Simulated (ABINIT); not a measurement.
**BN (R3m): G0W0 in ABINIT against the k mesh**

Aim: move the k mesh of a G0W0 run on BN (R3m) over a wide range.

Main program and level: ABINIT 10.8.3; LDA and many-body steps on it, plane waves.

## 1. The starting structure

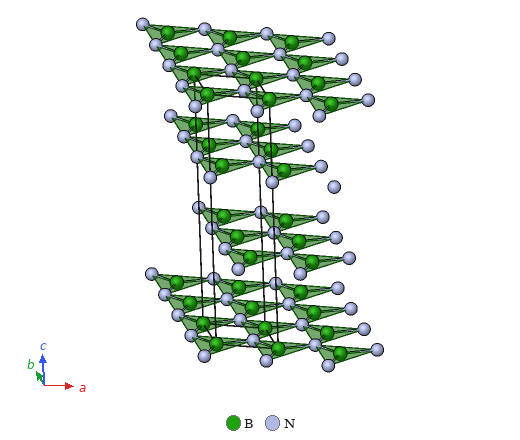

The starting structure, seen slightly off an axis (boron green, nitrogen light blue). 2×3×1 cells are drawn. This picture shows the conventional cell, with its axes. Bonds to atoms that aren't drawn are left out. Some periodic images of atoms are drawn too.

The cell and positions are those that the Materials Project relaxed with its own functionals (PBE, PBE+U or r2SCAN), kept fixed. This is not the form that BN usually takes at ambient conditions.

## 2. Empty states on the mesh, 6×6×6 mesh, 41 bands

This step: ABINIT 10.8.3; DFT, LDA, plane waves, norm-conserving pseudopotentials.

The sums over transitions need many empty states on a uniform mesh; this step solves for them.

Input file run.abi:

```
acell 3*1.0 Angstrom
rprim 
  1.251121783212 0.722335498301 3.372934403305
  -1.251121783212 0.722335498301 3.372934403305
  -0.000000000000 -1.444670996678 3.372934403289
ntypat 2
znucl 5 7
natom 2
typat 1 2
xred 
  0.999671200000 0.999671200000 0.999671200000
  0.332761800000 0.332761800000 0.332761800000
pp_dirpath "pseudos"
pseudos "B.upf, N.upf"
ecut 36
ngkpt 6 6 6
nshiftk 1
shiftk 0 0 0
kptopt 1
chksymbreak 0
irdden 1
istwfk *1
nband 41
prtvol 0
optdriver 6
gwr_task "HDIAGO"
paral_kgb 0
occopt 1
indata_prefix "in"
outdata_prefix "out"
tmpdata_prefix "tmp"
```

On the command line:

```
OMP_NUM_THREADS=1 mpirun -n 4 abinit run.abi > log
```

Numbers of over 12 decimals in the logs are rounded to 6 here.

Output:

```text
.Version 10.8.3 of ABINIT. v10.8.2 released Aug 2026.

 Symmetries : space group R3 m (#160); Bravais hR (rhombohedral)
[... echo of the input left out ...]
== DATASET  1 ==================================================================
-   mpi_nproc: 4, omp_nthreads: 1 (-1 if OMP is not activated)

--- !DatasetInfo
iteration_state: {dtset: 1, }
dimensions: {natom: 2, nkpt: 32, mband: 41, nsppol: 1, nspinor: 1, nspden: 1, mpw: 1289, }
cutoff_energies: {ecut:  36.0, pawecutdg:  -1.0, }
[...]
Indirect band gap semiconductor
 Fundamental gap:     4.132 (eV)
   VBM:     2.395 (eV) at k: [-3.3333E-01,  3.3333E-01,  0.0000E+00]
   CBM:     6.527 (eV) at k: [ 5.0000E-01,  5.0000E-01,  0.0000E+00]
 Direct gap:         4.588 (eV) at k: [-3.3333E-01,  3.3333E-01,  0.0000E+00]

== END DATASET(S) ==============================================================
================================================================================

 -outvars: echo values of variables after computation  --------
           etotal      0.0000000000E+00
            nband          41
             nkpt          32
          spgroup         160
 [... the other variables as echoed above ...]

 Calculation completed.
```

The job ended after 18 s (4 MPI ranks of Arm Neoverse V2, shared host; peak memory 0.62 GiB; 72 s of CPU time).

This step gave:

- gap: 4.132 eV
- k of the valence top: -0.3333, 0.3333, 0
- k of the conduction bottom: 0.5, 0.5, 0
- least direct gap: 4.588 eV
- k points computed: 32
- lowest point of the top converged band, above the valence top: 68.0565 eV

On this mesh the gap is 4.132 eV.

The density comes from a self-consistent run that is not shown.

## 3. Empty states on the mesh, 4×4×4 mesh, 16 bands

Edit run.abi of step 2 so:

```diff
@@ -15,3 +15,3 @@
 ecut 36
-ngkpt 6 6 6
+ngkpt 4 4 4
 nshiftk 1
@@ -20,10 +20,10 @@
 chksymbreak 0
+iscf -2
 irdden 1
 istwfk *1
-nband 41
+nband 16
+nbdbuf 4
+tolwfr 1e-09
+nstep 60
 prtvol 0
-optdriver 6
-gwr_task "HDIAGO"
-paral_kgb 0
-occopt 1
 indata_prefix "in"
```

Output:

```text
.Version 10.8.3 of ABINIT. v10.8.2 released Aug 2026.

 Symmetries : space group R3 m (#160); Bravais hR (rhombohedral)
[... echo of the input left out ...]
== DATASET  1 ==================================================================
-   mpi_nproc: 4, omp_nthreads: 1 (-1 if OMP is not activated)

--- !DatasetInfo
iteration_state: {dtset: 1, }
dimensions: {natom: 2, nkpt: 13, mband: 16, nsppol: 1, nspinor: 1, nspden: 1, mpw: 1285, }
cutoff_energies: {ecut:  36.0, pawecutdg:  -1.0, }
[...]
kpt#   1, nband= 16, wtk=  0.01563, kpt=  0.0000  0.0000  0.0000 (reduced coord)
  -0.55710   -0.06641    0.04027    0.04027    0.26749    0.51694    0.51694    0.56392
   0.63331    1.03164    1.09647    1.15891    1.15891    1.24824    1.24824    1.41701
 prteigrs : prtvol=0 or 1, do not print more k-points.

== END DATASET(S) ==============================================================
================================================================================

 -outvars: echo values of variables after computation  --------
            nband          16
             nkpt          13
          spgroup         160
 [... the other variables as echoed above ...]

 Calculation completed.
```

Elapsed: 2.8 s, on 4 MPI ranks; peak memory 0.07 GiB.

This step gave:

* gap: 4.679 eV
* k of the valence top: -0.25, 0.25, 0
* k of the conduction bottom: 0.5, 0.5, 0
* least direct gap: 5.326 eV
* k points computed: 13
* lowest point of the top converged band, above the valence top: 24.56 eV

On this mesh the gap is 4.679 eV.

## 4. Empty states on the mesh, 8×8×8 mesh, 16 bands

Edit run.abi of step 3 so:

```diff
@@ -15,3 +15,3 @@
 ecut 36
-ngkpt 4 4 4
+ngkpt 8 8 8
 nshiftk 1
```

Output:

```text
.Version 10.8.3 of ABINIT. v10.8.2 released Aug 2026.

 Symmetries : space group R3 m (#160); Bravais hR (rhombohedral)
[... echo of the input left out ...]
== DATASET  1 ==================================================================
-   mpi_nproc: 4, omp_nthreads: 1 (-1 if OMP is not activated)

--- !DatasetInfo
iteration_state: {dtset: 1, }
dimensions: {natom: 2, nkpt: 65, mband: 16, nsppol: 1, nspinor: 1, nspden: 1, mpw: 1288, }
cutoff_energies: {ecut:  36.0, pawecutdg:  -1.0, }
[...]
kpt#   1, nband= 16, wtk=  0.00195, kpt=  0.0000  0.0000  0.0000 (reduced coord)
  -0.55710   -0.06641    0.04027    0.04027    0.26749    0.51694    0.51694    0.56392
   0.63331    1.03164    1.09647    1.15891    1.15891    1.24824    1.24824    1.41701
 prteigrs : prtvol=0 or 1, do not print more k-points.

== END DATASET(S) ==============================================================
================================================================================

 -outvars: echo values of variables after computation  --------
            nband          16
             nkpt          65
          spgroup         160
 [... the other variables as echoed above ...]

 Calculation completed.
```

Elapsed: 6.8 s, on 4 MPI ranks; peak memory 0.26 GiB; 27 s of CPU time.

This step gave:

| Item | Value |
| --- | --- |
| gap | 4.138 eV |
| k of the valence top | -0.125, 0.5, 0.125 |
| k of the conduction bottom | 0.5, 0.5, 0 |
| least direct gap | 4.836 eV |
| k points computed | 65 |
| lowest point of the top converged band, above the valence top | 23.52 eV |

On this mesh the gap is 4.138 eV.

## 5. Screening, 4×4×4 mesh, 12 bands, screening to 106.1 eV

The RPA dielectric matrix is built and inverted for each q.

This step: RPA screening on LDA, plane waves, norm-conserving pseudopotentials.

Edit run.abi of step 4 so:

```diff
@@ -15,3 +15,3 @@
 ecut 36
-ngkpt 8 8 8
+ngkpt 4 4 4
 nshiftk 1
@@ -20,10 +20,11 @@
 chksymbreak 0
-iscf -2
-irdden 1
 istwfk *1
-nband 16
-nbdbuf 4
-tolwfr 1e-09
-nstep 60
-prtvol 0
+occopt 1
+irdwfk 1
+optdriver 3
+nband 12
+ecuteps 3.9
+inclvkb 2
+awtr 1
+symchi 1
 indata_prefix "in"
```

Output:

```text
.Version 10.8.3 of ABINIT. v10.8.2 released Aug 2026.

 Symmetries : space group R3 m (#160); Bravais hR (rhombohedral)
[... echo of the input left out ...]
== DATASET  1 ==================================================================
-   mpi_nproc: 4, omp_nthreads: 1 (-1 if OMP is not activated)

--- !DatasetInfo
iteration_state: {dtset: 1, }
dimensions: {natom: 2, nkpt: 13, mband: 12, nsppol: 1, nspinor: 1, nspden: 1, mpw: 1285, }
cutoff_energies: {ecut:  36.0, pawecutdg:  -1.0, }
electrons: {nelect:   8.00000000E+00, charge:   0.00000000E+00, occopt:   1.00000000E+00, tsmear:   1.00000000E-02, }

 SCREENING: Calculation of the susceptibility and dielectric matrices

 Based on a program developped by R.W. Godby, V. Olevano, G. Onida, and L. Reining.
 Incorporated in ABINIT by V. Olevano, G.-M. Rignanese, and M. Torrent.
.Using double precision arithmetic ; gwpc =  8

[... cell and pseudopotentials left out ...]
--------------------------------------------------------------------------------

 ==== K-mesh for the wavefunctions ====
 Number of points in the irreducible wedge :    13
[... list of points left out ...]
 Together with  6 symmetry operations and time-reversal symmetry
 yields    64 points in the full Brillouin Zone.

 ==== Q-mesh for the screening function ====
 Number of points in the irreducible wedge :    13
[... list of points left out ...]
 Together with  6 symmetry operations and time-reversal symmetry
 yields    64 points in the full Brillouin Zone.

 setmesh: FFT mesh size selected  =    25x   25x   25
          total number of points  =        15625

 vcoul_init : cutoff-mode = AUXILIARY_FUNCTION
 q-points for optical limit:   1
     1)      0.000010    0.000020    0.000030

- screening: taking advantage of time-reversal symmetry
- Maximum band index for partially occupied states nbvw = 4
- Remaining bands to be divided among processors   nbcw = 8
- Number of bands treated by each node ~2

 Number of electrons calculated from density =    8.0000; Expected =    8.0000
 average of density, n =  0.064818
 r_s =    1.5443
 omega_plasma =   24.5586 [eV]

 calculating chi0 at frequencies [eV] :
  1    0.000000E+00    0.000000E+00
  2    0.000000E+00    2.455859E+01

--------------------------------------------------------------------------------
  q-point number  1        q = ( 0.000000, 0.000000, 0.000000) [r.l.u.]
--------------------------------------------------------------------------------
[... chi0 elements left out ...]
 For q-point:  0.000010 0.000020 0.000030
  dielectric constant =   3.8551
  dielectric constant without local fields =   4.1368

  Average fulfillment of the sum rule on Im[epsilon] for q-point    1 :     23.55  [%]
[... wings left out ...]
  q-point number  2        q = ( 0.250000, 0.000000, 0.000000) [r.l.u.]
--------------------------------------------------------------------------------
[... chi0 elements left out ...]
  Average fulfillment of the sum rule on Im[epsilon] for q-point    2 :     58.74  [%]

 [... 11 further q-points ...]
```

The job ended after 2.1 s (4 MPI ranks; peak memory 0.09 GiB; 8 s of CPU time).

This step gave:

* ε∞ with local fields, on this mesh, along the program's q direction: 3.855
* the same without local fields: 4.137
* plasma frequency: 24.56 eV
* plane waves in the screening matrix: 41

Local fields lower ε∞ by 7 %. On a Γ-centred mesh this coarse the value itself is usually too large, while a short band sum pulls it down.

## 6. 4×4×4

This step: G0W0 on LDA, plane waves, norm-conserving pseudopotentials.

Edit run.abi of step 5 so:

```diff
@@ -23,8 +23,19 @@
 irdwfk 1
-optdriver 3
+optdriver 4
 nband 12
+gwcalctyp 0
+ecutsigx 36
+symsigma 1
+nkptgw 3
+kptgw 
+  -0.2500000000 0.2500000000 0.0000000000
+  0.5000000000 0.5000000000 0.0000000000
+  0.0000000000 0.0000000000 0.0000000000
+bdgw 
+  3 6
+  3 6
+  3 7
 ecuteps 3.9
-inclvkb 2
-awtr 1
-symchi 1
+irdscr 1
+ppmodel 1
 indata_prefix "in"
```

Output:

```text
.Version 10.8.3 of ABINIT. v10.8.2 released Aug 2026.

 Symmetries : space group R3 m (#160); Bravais hR (rhombohedral)
[... echo of the input left out ...]
== DATASET  1 ==================================================================
-   mpi_nproc: 4, omp_nthreads: 1 (-1 if OMP is not activated)

--- !DatasetInfo
iteration_state: {dtset: 1, }
dimensions: {natom: 2, nkpt: 13, mband: 12, nsppol: 1, nspinor: 1, nspden: 1, mpw: 1285, }
cutoff_energies: {ecut:  36.0, pawecutdg:  -1.0, }
electrons: {nelect:   8.00000000E+00, charge:   0.00000000E+00, occopt:   1.00000000E+00, tsmear:   1.00000000E-02, }

 SIGMA: Calculation of the GW corrections

 Based on a program developped by R.W. Godby, V. Olevano, G. Onida, and L. Reining.
 Incorporated in ABINIT by V. Olevano, G.-M. Rignanese, and M. Torrent.
.Using double precision arithmetic ; gwpc =  8

[... cell and pseudopotentials left out ...]
--------------------------------------------------------------------------------

 ==== K-mesh for the wavefunctions ====
 Number of points in the irreducible wedge :    13
[... list of points left out ...]
 Together with  6 symmetry operations and time-reversal symmetry
 yields    64 points in the full Brillouin Zone.

 ==== Q-mesh for screening function ====
 Number of points in the irreducible wedge :    13
[... list of points left out ...]
 Together with  6 symmetry operations and time-reversal symmetry
 yields    64 points in the full Brillouin Zone.

 vcoul_init : cutoff-mode = AUXILIARY_FUNCTION
 q-points for optical limit:   1
     1)      0.000010    0.000020    0.000030
 setmesh: FFT mesh size selected  =    40x   40x   40
          total number of points  =        64000

 Number of electrons calculated from density =    8.0000; Expected =    8.0000
 average of density, n =  0.064818
 r_s =    1.5443
 omega_plasma =   24.5586 [eV]

 === KS Band Gaps ===
  >>>> For spin  1
   Minimum direct gap =   5.3258 [eV], located at k-point      :   0.5000  0.5000  0.0000
   Fundamental gap    =   4.6794 [eV], Top of valence bands at :  -0.2500  0.2500  0.0000
                                       Bottom of conduction at :   0.5000  0.5000  0.0000
 SIGMA fundamental parameters:
 PLASMON POLE MODEL  1
 number of plane-waves for SigmaX                 1259
 number of plane-waves for SigmaC and W             41
 number of plane-waves for wavefunctions          1259
 number of bands                                    12
 number of independent spin polarizations            1
 number of spinorial components                      1
 number of k-points in IBZ                          13
 number of q-points in IBZ                          13
 number of symmetry operations                       6
 number of k-points in BZ                           64
 number of q-points in BZ                           64
 number of frequencies for dSigma/dE                 9
 frequency step for dSigma/dE [eV]                0.25
 number of omega for Sigma on real axis              0
 max omega for Sigma on real axis  [eV]           0.00
 zcut for avoiding poles [eV]                     0.10

 EPSILON^-1 parameters (SCR file):
 dimension of the eps^-1 matrix on file             41
 dimension of the eps^-1 matrix used                41
 number of plane-waves for wavefunctions          1259
 number of bands                                    12
 number of q-points in IBZ                          13
 number of frequencies                               2
 number of real frequencies                          1
 number of imag frequencies                          1

 matrix elements of self-energy operator (all in [eV])

 Perturbative Calculation

--- !SelfEnergy_ee
iteration_state: {dtset: 1, }
kpoint     : [  -0.250,    0.250,    0.000, ]
spin       : 1
KS_gap     :    6.314
QP_gap     :    8.433
Delta_QP_KS:    2.119
data: !SigmaeeData |
     Band     E0 <VxcDFT>   SigX SigC(E0)      Z dSigC/dE  Sig(E)    E-E0       E
        3  -3.405 -16.396 -22.369   4.857   0.788  -0.269 -17.275  -0.880  -4.285
        4   1.848 -16.057 -19.536   3.316   0.807  -0.239 -16.188  -0.131   1.717
        5   8.161 -11.896  -6.017  -3.478   0.828  -0.208  -9.908   1.988  10.149
        6  12.562  -9.659  -4.078  -3.633   0.841  -0.188  -8.020   1.639  14.201

--- !SelfEnergy_ee
iteration_state: {dtset: 1, }
kpoint     : [   0.500,    0.500,    0.000, ]
spin       : 1
KS_gap     :    5.326
QP_gap     :    7.345
Delta_QP_KS:    2.019
data: !SigmaeeData |
     Band     E0 <VxcDFT>   SigX SigC(E0)      Z dSigC/dE  Sig(E)    E-E0       E
        3  -1.762 -17.245 -22.715   4.707   0.798  -0.253 -17.853  -0.609  -2.371
        4   1.201 -15.172 -18.961   3.405   0.807  -0.240 -15.482  -0.310   0.891
[...]
--- !SelfEnergy_ee
iteration_state: {dtset: 1, }
kpoint     : [   0.000,    0.000,    0.000, ]
spin       : 1
KS_gap     :    6.183
QP_gap     :    7.727
Delta_QP_KS:    1.544
data: !SigmaeeData |
     Band     E0 <VxcDFT>   SigX SigC(E0)      Z dSigC/dE  Sig(E)    E-E0       E
[...]
5   7.279  -9.001  -4.344  -3.240   0.856  -0.168  -7.788   1.213   8.492
        6  14.067 -14.384  -7.315  -3.462   0.840  -0.191 -11.354   3.030  17.097
        7  14.067 -14.384  -7.315  -3.462   0.840  -0.191 -11.354   3.030  17.097

== END DATASET(S) ==============================================================
================================================================================

 -outvars: echo values of variables after computation  --------
           etotal      0.0000000000E+00
            nband          12
             nkpt          13
          spgroup         160
 [... the other variables as echoed above ...]

 Calculation completed.
```

Wall time 2.1 s (4 MPI ranks); peak memory 0.12 GiB; 8.2 s of CPU time.

This step gave:

- G0W0 gap on the points computed: 6.519 eV
- starting gap on the mesh: 4.679 eV
- k of the valence top: -0.25, 0.25, 0
- k of the conduction bottom: 0.5, 0.5, 0
- Z at the valence top: 0.807
- Z at the conduction bottom: 0.841
- least direct G0W0 gap on the computed points: 7.345 eV

## 7. Screening, 6×6×6 mesh, 12 bands, screening to 106.1 eV

This step: RPA screening on LDA, plane waves, norm-conserving pseudopotentials.

Edit run.abi of step 6 so:

```diff
@@ -15,3 +15,3 @@
 ecut 36
-ngkpt 4 4 4
+ngkpt 6 6 6
 nshiftk 1
@@ -23,19 +23,8 @@
 irdwfk 1
-optdriver 4
+optdriver 3
 nband 12
-gwcalctyp 0
-ecutsigx 36
-symsigma 1
-nkptgw 3
-kptgw 
-  -0.2500000000 0.2500000000 0.0000000000
-  0.5000000000 0.5000000000 0.0000000000
-  0.0000000000 0.0000000000 0.0000000000
-bdgw 
-  3 6
-  3 6
-  3 7
 ecuteps 3.9
-irdscr 1
-ppmodel 1
+inclvkb 2
+awtr 1
+symchi 1
 indata_prefix "in"
```

Output:

```text
.Version 10.8.3 of ABINIT. v10.8.2 released Aug 2026.

 Symmetries : space group R3 m (#160); Bravais hR (rhombohedral)
[... echo of the input left out ...]
== DATASET  1 ==================================================================
-   mpi_nproc: 4, omp_nthreads: 1 (-1 if OMP is not activated)

--- !DatasetInfo
iteration_state: {dtset: 1, }
dimensions: {natom: 2, nkpt: 32, mband: 12, nsppol: 1, nspinor: 1, nspden: 1, mpw: 1289, }
cutoff_energies: {ecut:  36.0, pawecutdg:  -1.0, }
electrons: {nelect:   8.00000000E+00, charge:   0.00000000E+00, occopt:   1.00000000E+00, tsmear:   1.00000000E-02, }

 SCREENING: Calculation of the susceptibility and dielectric matrices

 Based on a program developped by R.W. Godby, V. Olevano, G. Onida, and L. Reining.
 Incorporated in ABINIT by V. Olevano, G.-M. Rignanese, and M. Torrent.
.Using double precision arithmetic ; gwpc =  8

[... cell and pseudopotentials left out ...]
--------------------------------------------------------------------------------

 ==== K-mesh for the wavefunctions ====
 Number of points in the irreducible wedge :    32
[... list of points left out ...]
 Together with  6 symmetry operations and time-reversal symmetry
 yields   216 points in the full Brillouin Zone.

 ==== Q-mesh for the screening function ====
 Number of points in the irreducible wedge :    32
[... list of points left out ...]
 Together with  6 symmetry operations and time-reversal symmetry
 yields   216 points in the full Brillouin Zone.

 setmesh: FFT mesh size selected  =    25x   25x   25
          total number of points  =        15625

 vcoul_init : cutoff-mode = AUXILIARY_FUNCTION
 q-points for optical limit:   1
     1)      0.000010    0.000020    0.000030

- screening: taking advantage of time-reversal symmetry
- Maximum band index for partially occupied states nbvw = 4
- Remaining bands to be divided among processors   nbcw = 8
- Number of bands treated by each node ~2

 Number of electrons calculated from density =    8.0000; Expected =    8.0000
 average of density, n =  0.064818
 r_s =    1.5443
 omega_plasma =   24.5586 [eV]

 calculating chi0 at frequencies [eV] :
  1    0.000000E+00    0.000000E+00
  2    0.000000E+00    2.455859E+01

--------------------------------------------------------------------------------
  q-point number  1        q = ( 0.000000, 0.000000, 0.000000) [r.l.u.]
--------------------------------------------------------------------------------
[... chi0 elements left out ...]
 For q-point:  0.000010 0.000020 0.000030
  dielectric constant =   3.8717
  dielectric constant without local fields =   4.1622

  Average fulfillment of the sum rule on Im[epsilon] for q-point    1 :     23.58  [%]
[... wings left out ...]
  q-point number  2        q = ( 0.166667, 0.000000, 0.000000) [r.l.u.]
--------------------------------------------------------------------------------
[... chi0 elements left out ...]
  Average fulfillment of the sum rule on Im[epsilon] for q-point    2 :     67.40  [%]

 [... 30 further q-points ...]
```

The job ended after 6.4 s (4 MPI ranks; peak memory 0.49 GiB; 26 s of CPU time).

Numbers from this step:

- ε∞ with local fields, on this mesh, along the program's q direction: 3.872
- the same without local fields: 4.162
- plasma frequency: 24.56 eV
- plane waves in the screening matrix: 41

[end of part 1 of 2]

[Paths, hosts, dates, memory and timing lines, banners, echoed tables and standing remarks are left out of the program output.]

[Logs are printed without paths, hosts, clocks, repeated set-up lines and the standing remarks that a program may print on its own settings, such as how far it seeks lower states.]

[Runs of the session that timed out or met a known fault of the program may be left out.]

[Hosts, paths, dates, database ids (printed as entryN), source tags and the programs' standing remarks are cut or masked in the printed files.]

[G0W0 gaps are taken among the corrected bands and points alone; a level outside them can change the order at an edge.]

[Where the unnamed code stands beside ABINIT at settings called matched, ABINIT's density can come from a denser mesh and the files from another edition; pairs whose starting gaps differed by over 0.03 eV were left out, so agreement reads better than it is.]
